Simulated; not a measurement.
# Ti2O: further runs on the relaxed cell

The task, for Ti2O: relax it again with other functionals.

Program: an electronic-structure code. Level of theory: DFT PBE, scalar-relativistic, plane waves, PAW. These are calculated values, not measurements.

1 further run of the same task is left out (set aside as unsound or not needed).

**1. Starting point**

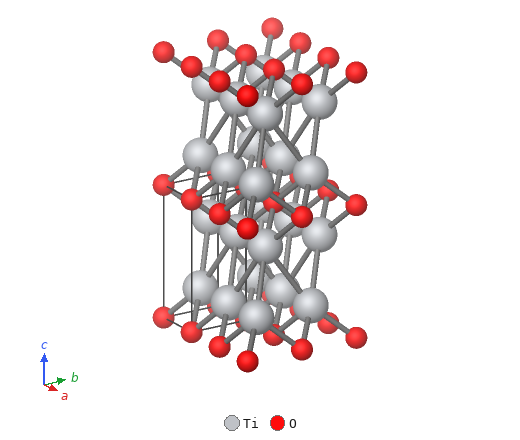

Start, viewed slightly off an axis; titanium light grey, oxygen red. 3×2×2 cells are drawn. Atoms on the faces are drawn again on the opposite ones.

Structure file:

```cif
data_structure
_symmetry_space_group_name_H-M 'P 1'
_symmetry_Int_Tables_number 1
_cell_length_a 2.9790
_cell_length_b 2.9790
_cell_length_c 4.8053
_cell_angle_alpha 90.000
_cell_angle_beta 90.000
_cell_angle_gamma 120.000
_cell_volume 36.93
loop_
_atom_site_label
_atom_site_type_symbol
_atom_site_fract_x
_atom_site_fract_y
_atom_site_fract_z
_atom_site_occupancy
Ti1 Ti 0.66667 0.33333 0.26617 1
Ti2 Ti 0.33333 0.66667 0.73383 1
O1 O 0.00000 0.00000 0.00000 1
```

It is the result of an earlier relaxation at this level (volume 12.31 Å³/atom; gap on the mesh: none (metal)).

**2. Relaxing with PBEsol**

input.yaml

```yaml
crystal:
  lattice:
    - [2.9789705319, 0.0, 0.0]
    - [-1.489485266, 2.5798641577, 0.0]
    - [0.0, 0.0, 4.8053027723]
  atoms:
    - { symbol: Ti, position: [0.6666666667, 0.3333333333, 0.2661701761] }
    - { symbol: Ti, position: [0.3333333333, 0.6666666667, 0.7338298239] }
    - { symbol: O, position: [0.0, 0.0, 0.0] }
basis:
  ecutwfc: 420
kpoints:
  mp_grid: { grid: [18, 18, 10] }
hamiltonian:
  xc: pbesol
scf:
  occupations: { method: gaussian, width: 0.1 }
output:
  forces: true
  stress: true
  eigenvalues: true
relax:
  adjacent_minimum: "off"
  f_tol: 0.005
  max_steps: 50
  cell: { stress_tol: 0.05 }
```

The run is started by

```console
> dft run input.yaml --threads 1 --pin off --max-ram 2560MiB --backend cpu --events-out ev --progress --plain --runs-dir out
```

Log:

```text
Warning: RAYON_NUM_THREADS=1 ignored (pool sized by the plan → 1); use --threads N
Engine: dft, x86_64-unknown-linux-gnu
Pseudopotentials: kind: paw
Pseudopotential: Ti, paw, valence charge 12, recommended cutoff 420 eV (normal), Ti.paw
Pseudopotential: O, paw, valence charge 6, recommended cutoff 420 eV (normal), O.paw
Functional definition: PBEsol
  exchange = pbesol_x
  correlation = pbesol_c
Crystal: 3 atoms, lattice volume = 36.930 Å³
Basis set: ecut = 420 eV, 701 PW (Γ), exchange–correlation on 40×40×72 points (8 copies of the dense FFT grid, shifted against one another)
Bands: 19, of which v1, the nominal top of the filled ones, is band 15 counted from 1 (14 counted from 0)
Symmetry: 12 space group operations
Space group: P-3m1 (ITA 164), of the structure as read, at distance tolerance 3.3e-5 Å
k-points: 330 of 3240
Non-local potential: Ti, projectors of the file, l = 0: 3, l = 1: 2, l = 2: 3, l = 3: 1
Non-local potential: O, projectors of the file, l = 0: 2, l = 1: 2, l = 2: 1
PAW form: soft (Blöchl's): semilocal exchange-correlation on the pseudo side does not see the compensation charge
PAW frozen core: Ti, regenerated for the run's functional, and the local potential with it (the file was generated under x = pbe(κ = 0.804, μ = 0.2195149727645171), c = pbe(β = 0.06672455060314922))
PAW frozen core: O, regenerated for the run's functional, and the local potential with it (the file was generated under x = pbe(κ = 0.804, μ = 0.2195149727645171), c = pbe(β = 0.06672455060314922))
PAW one-centre angular grid: Ti, 590 points (default); XC on 64 Gauss nodes
PAW one-centre angular grid: O, 110 points (default); XC on 64 Gauss nodes
Initial density: superposition of atomic densities (neutral atoms: chi_scale 0, normalization atom), corrected by the library's trained network
Initial wavefunctions: pseudopotential atomic-orbital guess
Functional: x = pbesol(κ = 0.804, μ = 0.12345679012345678), c = pbesol(β = 0.046)
SCF iter   1: F=—  HF=-5511.805078 eV  |F-HF|=—  |Δ(HF+E_count)|=         —  Δρ=1.29e-2  dr2=5.45e-2  ethr=1.77e-3  ⟨swp⟩=4.2  Hψ=23562  notcnv=0
preconditioner: auto → Kerker (q_TF=auto, 2.635 Å⁻¹)  [metal: Δε(μ)=0.023 eV  Ē_g=7.970 eV  σ=0.100 eV  W_gap=0.13  n_scr=10 (ndim 8)  ℏωp=22.9 eV  f_vac=0.000  D(μ)=1.08/eV (n_scr^D=2)]
SCF iter   2: F=—  HF=-5511.794216 eV  |F-HF|=—  |Δ(HF+E_count)|=   1.09e-2  Δρ=4.82e-3  dr2=1.03e-2  ethr=1.82e-4  ⟨swp⟩=2.0  Hψ=10213  notcnv=0
SCF iter   3: F=—  HF=-5511.792436 eV  |F-HF|=—  |Δ(HF+E_count)|=   1.78e-3  Δρ=1.39e-3  dr2=1.51e-3  ethr=3.42e-5  ⟨swp⟩=2.1  Hψ=7757  notcnv=0
SCF iter   4: F=—  HF=-5511.792055 eV  |F-HF|=—  |Δ(HF+E_count)|=   3.82e-4  Δρ=3.14e-4  dr2=8.05e-5  ethr=5.05e-6  ⟨swp⟩=2.0  Hψ=7371  notcnv=0
SCF iter   5: F=—  HF=-5511.792043 eV  |F-HF|=—  |Δ(HF+E_count)|=   1.18e-5  Δρ=8.09e-5  dr2=3.65e-6  ethr=2.68e-7  ⟨swp⟩=2.1  Hψ=8204  notcnv=0
SCF iter   6: F=—  HF=-5511.792042 eV  |F-HF|=—  |Δ(HF+E_count)|=   5.47e-7  Δρ=3.33e-5  dr2=3.97e-7  ethr=1.22e-8  ⟨swp⟩=2.5  Hψ=10248  notcnv=0
SCF iter   7: F=-5511.792042 eV  HF=-5511.792042 eV  |F-HF|=2.45e-8  |Δ(HF+E_count)|=   9.19e-8  Δρ=1.05e-5  dr2=3.35e-8  ethr=3.33e-10  ⟨swp⟩=5.1  Hψ=24862  notcnv=0
SCF 1 converged in 7 iterations: F = -5511.792042 eV  dr2 = 3.35e-8
relax step   1: F+E_penalty+E_count = -5511.79204206 eV  Δ(F+E_penalty+E_count) = +0.000e0 eV  max|allowed force component| = 2.681e-1 eV/Å  Δτ_max = 0.0000 Å  P = -6.805 GPa  Ω = 36.930 Å³  (7 SCF iters, dr2 threshold 1.00e-7 eV, accepted)
Crystal: 3 atoms, lattice volume = 35.362 Å³
Basis set: ecut = 420 eV, 687 PW (Γ), exchange–correlation on 40×40×72 points (8 copies of the dense FFT grid, shifted against one another)
Initial density: handed on by an earlier stage of this run
Initial wavefunctions: those handed on with the density
iter 1 solved again at ethr=1.60e-4 eV; its pass at ethr=3.10e-3 eV (dr2=4.80e-2 eV) is discarded
SCF iter   1: F=—  HF=-5511.827022 eV  |F-HF|=—  |Δ(HF+E_count)|=         —  Δρ=6.10e-3  dr2=4.78e-2  ethr=1.60e-4  ⟨swp⟩=1.0  Hψ=40171  notcnv=0
preconditioner: auto → none  [metal: Δε(μ)=0.002 eV  Ē_g=8.136 eV  σ=0.100 eV  W_gap=0.01  n_scr=8 (ndim 8)  ℏωp=23.4 eV  f_vac=0.000  D(μ)=0.99/eV (n_scr^D=2)]
SCF iter   2: F=—  HF=-5511.815445 eV  |F-HF|=—  |Δ(HF+E_count)|=   1.16e-2  Δρ=3.30e-3  dr2=4.50e-3  ethr=1.59e-4  ⟨swp⟩=2.0  Hψ=10696  notcnv=0
SCF iter   3: F=—  HF=-5511.814076 eV  |F-HF|=—  |Δ(HF+E_count)|=   1.37e-3  Δρ=8.75e-4  dr2=1.96e-4  ethr=1.50e-5  ⟨swp⟩=2.0  Hψ=10141  notcnv=0
SCF iter   4: F=—  HF=-5511.814060 eV  |F-HF|=—  |Δ(HF+E_count)|=   1.66e-5  Δρ=2.30e-4  dr2=1.01e-5  ethr=6.55e-7  ⟨swp⟩=2.5  Hψ=9392  notcnv=0
SCF iter   5: F=—  HF=-5511.814063 eV  |F-HF|=—  |Δ(HF+E_count)|=   3.62e-6  Δρ=5.11e-5  dr2=3.33e-7  ethr=3.35e-8  ⟨swp⟩=2.3  Hψ=9057  notcnv=0
SCF iter   6: F=-5511.814064 eV  HF=-5511.814064 eV  |F-HF|=6.74e-9  |Δ(HF+E_count)|=   3.30e-7  Δρ=8.44e-6  dr2=1.20e-8  ethr=1.00e-9  ⟨swp⟩=5.2  Hψ=25166  notcnv=0
SCF 2 converged in 6 iterations: F = -5511.814064 eV  dr2 = 1.20e-8
relax step   2: F+E_penalty+E_count = -5511.81406375 eV  Δ(F+E_penalty+E_count) = -2.202e-2 eV  max|allowed force component| = 4.383e-1 eV/Å  Δτ_max = 0.0141 Å  P = +1.326 GPa  Ω = 35.362 Å³  energy of the carried Pulay correction = +3.524e-3 eV  (6 SCF iters, dr2 threshold 3.00e-7 eV, accepted)
Crystal: 3 atoms, lattice volume = 35.716 Å³
Basis set: ecut = 420 eV, 699 PW (Γ), exchange–correlation on 40×40×72 points (8 copies of the dense FFT grid, shifted against one another)
iter 1 solved again at ethr=7.42e-5 eV; its pass at ethr=3.10e-3 eV (dr2=2.23e-2 eV) is discarded
SCF iter   1: F=—  HF=-5511.829912 eV  |F-HF|=—  |Δ(HF+E_count)|=         —  Δρ=4.39e-3  dr2=2.10e-2  ethr=7.42e-5  ⟨swp⟩=1.0  Hψ=35517  notcnv=0
preconditioner: auto → Kerker (q_TF=auto, 2.650 Å⁻¹)  [metal: Δε(μ)=0.003 eV  Ē_g=8.247 eV  σ=0.100 eV  W_gap=0.01  n_scr=10 (ndim 8)  ℏωp=23.2 eV  f_vac=0.000  D(μ)=1.07/eV (n_scr^D=2)]
SCF iter   2: F=—  HF=-5511.827107 eV  |F-HF|=—  |Δ(HF+E_count)|=   2.81e-3  Δρ=2.59e-3  dr2=9.48e-3  ethr=6.98e-5  ⟨swp⟩=1.0  Hψ=6270  notcnv=0
SCF iter   3: F=—  HF=-5511.824477 eV  |F-HF|=—  |Δ(HF+E_count)|=   2.63e-3  Δρ=7.53e-4  dr2=6.42e-4  ethr=3.16e-5  ⟨swp⟩=2.0  Hψ=7313  notcnv=0
SCF iter   4: F=—  HF=-5511.824309 eV  |F-HF|=—  |Δ(HF+E_count)|=   1.68e-4  Δρ=2.98e-4  dr2=2.29e-5  ethr=2.14e-6  ⟨swp⟩=2.0  Hψ=7953  notcnv=0
SCF iter   5: F=—  HF=-5511.824312 eV  |F-HF|=—  |Δ(HF+E_count)|=   3.04e-6  Δρ=5.32e-5  dr2=7.15e-7  ethr=7.63e-8  ⟨swp⟩=2.1  Hψ=8138  notcnv=0
SCF iter   6: F=-5511.824312 eV  HF=-5511.824312 eV  |F-HF|=4.68e-8  |Δ(HF+E_count)|=   8.08e-8  Δρ=1.49e-5  dr2=7.22e-8  ethr=1.00e-9  ⟨swp⟩=5.5  Hψ=26698  notcnv=0
SCF 3 converged in 6 iterations: F = -5511.824312 eV  dr2 = 7.22e-8
relax step   3: F+E_penalty+E_count = -5511.82431234 eV  Δ(F+E_penalty+E_count) = -1.025e-2 eV  max|allowed force component| = 1.330e-1 eV/Å  Δτ_max = 0.0182 Å  P = -0.421 GPa  Ω = 35.716 Å³  energy of the carried Pulay correction = +2.715e-3 eV  (6 SCF iters, dr2 threshold 3.00e-7 eV, accepted)
[... 11 lines left out ...]
relax step   4: F+E_penalty+E_count = -5511.82671521 eV  Δ(F+E_penalty+E_count) = -2.403e-3 eV  max|allowed force component| = 3.814e-2 eV/Å  Δτ_max = 0.0101 Å  P = -0.443 GPa  Ω = 35.759 Å³  energy of the carried Pulay correction = +2.616e-3 eV  (6 SCF iters, dr2 threshold 3.00e-7 eV, accepted)
[... 12 lines left out ...]
relax step   5: F+E_penalty+E_count = -5511.82707287 eV  Δ(F+E_penalty+E_count) = -3.577e-4 eV  max|allowed force component| = 7.193e-3 eV/Å  Δτ_max = 0.0029 Å  P = +0.061 GPa  Ω = 35.683 Å³  energy of the carried Pulay correction = +2.790e-3 eV  (6 SCF iters, dr2 threshold 3.00e-7 eV, accepted)
[... 13 lines left out ...]
relax step   6: F+E_penalty+E_count = -5511.82705826 eV  Δ(F+E_penalty+E_count) = +1.461e-5 eV  max|allowed force component| = 1.427e-4 eV/Å  Δτ_max = 0.0003 Å  P = +0.001 GPa  Ω = 35.692 Å³  energy of the carried Pulay correction = +2.769e-3 eV  (6 SCF iters, dr2 threshold 2.30e-8 eV, accepted)
[... 11 lines left out ...]
relax step   7: F+E_penalty+E_count = -5511.82475067 eV  Δ(F+E_penalty+E_count) = +2.308e-3 eV  max|allowed force component| = 5.372e-4 eV/Å  Δτ_max = 0.0000 Å  P = -0.114 GPa  Ω = 35.692 Å³  stress off target by 1.26e-1 GPa  SCF on the basis re-selected at this cell (its energy is not comparable with the rows above)  (6 SCF iters)
[... 14 lines left out ...]
relax step   8: F+E_penalty+E_count = -5511.82480216 eV  Δ(F+E_penalty+E_count) = -5.149e-5 eV  max|allowed force component| = 3.464e-5 eV/Å  Δτ_max = 0.0000 Å  P = -0.002 GPa  Ω = 35.673 Å³  energy of the carried Pulay correction = +4.430e-5 eV  (6 SCF iters, dr2 threshold 3.98e-8 eV, accepted)
iter 1 solved again at ethr=1.30e-8 eV; its pass at ethr=3.10e-3 eV (dr2=3.90e-6 eV) is discarded
SCF iter   1: F=—  HF=-5511.824788 eV  |F-HF|=—  |Δ(HF+E_count)|=         —  Δρ=3.68e-6  dr2=6.85e-10  ethr=1.30e-8  ⟨swp⟩=2.9  Hψ=40864  notcnv=0
preconditioner: auto → none  [metal: Δε(μ)=0.012 eV  Ē_g=8.252 eV  σ=0.100 eV  W_gap=0.07  n_scr=8 (ndim 8)  ℏωp=23.3 eV  f_vac=0.000  D(μ)=1.04/eV (n_scr^D=2)]
SCF iter   2: F=—  HF=-5511.824763 eV  |F-HF|=—  |Δ(HF+E_count)|=   2.56e-5  Δρ=1.54e-6  dr2=1.72e-10  ethr=2.28e-12  ⟨swp⟩=2.6  Hψ=11504  notcnv=0
SCF iter   3: F=—  HF=-5511.824763 eV  |F-HF|=—  |Δ(HF+E_count)|=  8.46e-11  Δρ=5.59e-7  dr2=4.88e-11  ethr=1.00e-12  ⟨swp⟩=2.0  Hψ=8578  notcnv=0
iter 4 did not close the SCF: its close was put off for the readings that it lacked (scf_convergence_deferred on its scf_iter line)
SCF iter   4: F=-5511.824763 eV  HF=-5511.824763 eV  |F-HF|=9.09e-13  |Δ(HF+E_count)|=  1.09e-11  Δρ=1.67e-7  dr2=2.62e-12  ethr=1.00e-12  ⟨swp⟩=1.0  Hψ=6270  notcnv=0
iter 5 did not close the SCF: its close was put off for the readings that it lacked (scf_convergence_deferred on its scf_iter line)
SCF iter   5: F=-5511.824763 eV  HF=-5511.824763 eV  |F-HF|=9.09e-13  |Δ(HF+E_count)|=    0.00e0  Δρ=4.80e-8  dr2=9.23e-13  ethr=1.00e-12  ⟨swp⟩=1.0  Hψ=6270  notcnv=0
iter 6 did not close the SCF: its close was put off for the readings that it lacked (scf_convergence_deferred on its scf_iter line)
SCF iter   6: F=-5511.824763 eV  HF=-5511.824763 eV  |F-HF|=9.09e-13  |Δ(HF+E_count)|=    0.00e0  Δρ=1.83e-8  dr2=3.44e-14  ethr=1.00e-12  ⟨swp⟩=1.0  Hψ=6270  notcnv=0
iter 7 did not close the SCF: its close was put off for the readings that it lacked (scf_convergence_deferred on its scf_iter line)
SCF iter   7: F=-5511.824763 eV  HF=-5511.824763 eV  |F-HF|=0.00e0  |Δ(HF+E_count)|=  9.09e-13  Δρ=3.26e-9  dr2=2.94e-15  ethr=1.00e-12  ⟨swp⟩=1.0  Hψ=6270  notcnv=0
SCF iter   8: F=-5511.824763 eV  HF=-5511.824763 eV  |F-HF|=9.09e-13  |Δ(HF+E_count)|=    0.00e0  Δρ=7.76e-10  dr2=4.94e-17  ethr=1.00e-12  ⟨swp⟩=2.0  Hψ=15773  notcnv=0
SCF 9 converged in 8 iterations: F = -5511.824763 eV  dr2 = 4.94e-17
relax step   9: F+E_penalty+E_count = -5511.82476258 eV  Δ(F+E_penalty+E_count) = +3.958e-5 eV  max|allowed force component| = 2.579e-5 eV/Å  Δτ_max = 0.0000 Å  P = -0.003 GPa  Ω = 35.673 Å³  stress off target by 3.23e-3 GPa  SCF on the basis re-selected at this cell (its energy is not comparable with the rows above)  (8 SCF iters)
basis re-selected at this cell: Δ(F+E_penalty+E_count) = +3.958e-5 eV, ΔP = -0.001 GPa vs the last step (what re-selecting the basis moved, of the pressure what is left beyond the Pulay correction that the steps carried, after the strain that the cell walked since its last selection, with what the two solves' SCF thresholds leave and, on support functions, any second-order correction that the steps lacked; it is no measure of the basis error at this ecutwfc). This SCF's stress stands 3.23e-3 GPa from its target on what of the cell is left free (relax.cell.stress_tol is 5.00e-2 GPa) and its largest allowed force component is 2.58e-5 eV/Å (relax.f_tol is 5.00e-3 eV/Å): within both
SCF converged after 8 iterations
Free energy (F): -5511.824763 eV
Harris-Foulkes:  -5511.824763 eV  (|F-HF|=9.09e-13)
Internal energy: -5511.819573 eV  (E = F + TS)
E sigma→0 (E₀):  -5511.822168 eV
Entropy (-TS):   -0.005190 eV (-1.730 meV/atom)
Fermi energy:    15.552198 eV
--- Per-component energies (eV) ---
  E_band       = -253.224145
  E_kinetic    = 723.922088
  E_local      = -1749.113887  (includes V_loc(G=0)·N_el)
  E_nonlocal   = 65.874428
  E_hartree    = 710.997481
  E_xc         = -268.597898
  E_vxc        = -339.733881  (∫ρ·V_xc dr)
  E_paw        = -2197.170835  (= ΣΔE_a)
  E_vpaw       = -376.170440  (= ΣTr[D̂ρ^β])
  E_aug_tail   = 0.002585  (compensation charges beyond the density's cutoff)
  E_ewald      = -2798.047591
  E_core_change = 0.314057  (= ΣΔE_core)
  E_smearing   = -0.005190  (= −TS)
  E_closure    = 0.000000  (closes the sum)
  Σ components = -5511.824763   (vs F -5511.824763, Δ=0.00e0)
--- Forces (eV/Å), atoms counted from 1 ---
  atom   1  Ti    -0.00000000    -0.00000000     0.00002579
  atom   2  Ti     0.00000000     0.00000000    -0.00002579
  atom   3  O      0.00000000     0.00000000     0.00000000
  max |Σ_I F_I| component: 9.25e-18 eV/Å
--- Stress (GPa, compression-positive) ---
       -0.003205       0.000000      -0.000000
        0.000000      -0.003205       0.000000
       -0.000000       0.000000      -0.003227
  P = ⅓ Tr σ = -0.0032 GPa (-0.032 kbar)
--- Band table (eV; the first three rows and the last of 330) ---
  k-point 0: bands = ["-41.3743", "-41.2354", "-18.1766", "-17.4814", "-17.4814", "-17.3917", "-17.3917", "-17.3647", "-5.6694", "7.6526", "9.1924", "9.1924", "11.9008", "15.5404", "15.7484", "16.1255", "16.1255", "16.5961", "16.5961"]
  k-point 1: bands = ["-41.3711", "-41.2386", "-18.1579", "-17.4796", "-17.4796", "-17.3934", "-17.3934", "-17.3859", "-5.6632", "7.6108", "9.1859", "9.1859", "12.0192", "15.3034", "15.9895", "16.0821", "16.0821", "16.5404", "16.5404"]
  k-point 2: bands = ["-41.3620", "-41.2480", "-18.1033", "-17.4747", "-17.4747", "-17.4469", "-17.3984", "-17.3984", "-5.6470", "7.5083", "9.1692", "9.1692", "12.3478", "14.9977", "15.9367", "15.9367", "16.2949", "16.6729", "16.6729"]
  k-point 329: bands = ["-41.2199", "-41.2199", "-17.9310", "-17.9310", "-17.8561", "-17.8166", "-17.4721", "-17.4721", "-5.1888", "7.7080", "7.7080", "8.4912", "14.2897", "14.8178", "14.8178", "16.6355", "16.6355", "16.8770", "18.4741"]
--- Relaxed structure (7 steps of the walk, 7 accepted, 2 SCFs on fresh bases) ---
  F+E_penalty+E_count = -5511.82476258 eV   max|allowed force component| = 2.579e-5 eV/Å   (the final SCF, on the basis selected at the relaxed cell)
  cell:  # Å, volume = 35.6726 Å³
    - [2.952918942147384, 2.861503936524766e-11, 3.6753960515103314e-33]
    - [-1.4764594710984735, 2.557302819201598, -2.533976289757448e-33]
    - [5.9286893397261446e-33, -1.2969007930650942e-33, 4.723903871719284]
  atoms:
    - { symbol: Ti, position: [0.6666666666666667, 0.33333333333333337, 0.26267766825121236] }
    - { symbol: Ti, position: [0.3333333333333334, 0.6666666666666669, 0.7373223317487879] }
    - { symbol: O, position: [-9.447127460431066e-35, -1.3686269310457039e-34, -3.6100190938572285e-19] }
```

It took 2.5 min on 1 thread of Intel Xeon at 2.70GHz, shared host; peak memory 0.53 GiB.

Relaxation path:

```csv
step,energy from step 1 (eV/cell),largest force component (eV/Å),pressure (GPa),volume (Å³)
1,0.0000,0.2681,-6.81,36.93
2,-0.0220,0.4383,1.33,35.36
3,-0.0323,0.1330,-0.42,35.72
4,-0.0347,0.0381,-0.44,35.76
5,-0.0350,0.0072,0.06,35.68
6,-0.0350,0.0001,0.00,35.69
7,-0.0327,0.0005,-0.11,35.69
8,-0.0328,0.0000,0.00,35.67
9,-0.0327,0.0000,0.00,35.67
```

Step 1 is the start. Steps 7, 9 each repeat the geometry before them on a plane-wave basis chosen anew, so the energy can jump there without any move.

|  | before | after | change |
| --- | --- | --- | --- |
| a (Å) | 2.979 | 2.953 | -0.9 % |
| b (Å) | 2.979 | 2.953 | -0.9 % |
| c (Å) | 4.805 | 4.724 | -1.7 % |
| volume (Å³/atom) | 12.31 | 11.89 | -3.4 % |
| shortest distance (Å) | 2.143 | 2.109 | -1.6 % |
| space group (0.01 Å) | P-3m1 | P-3m1 | same |

The run keeps the 12 symmetry operations of the start, so it could not have lowered the symmetry.

(Part 1 of 2 ends here.)
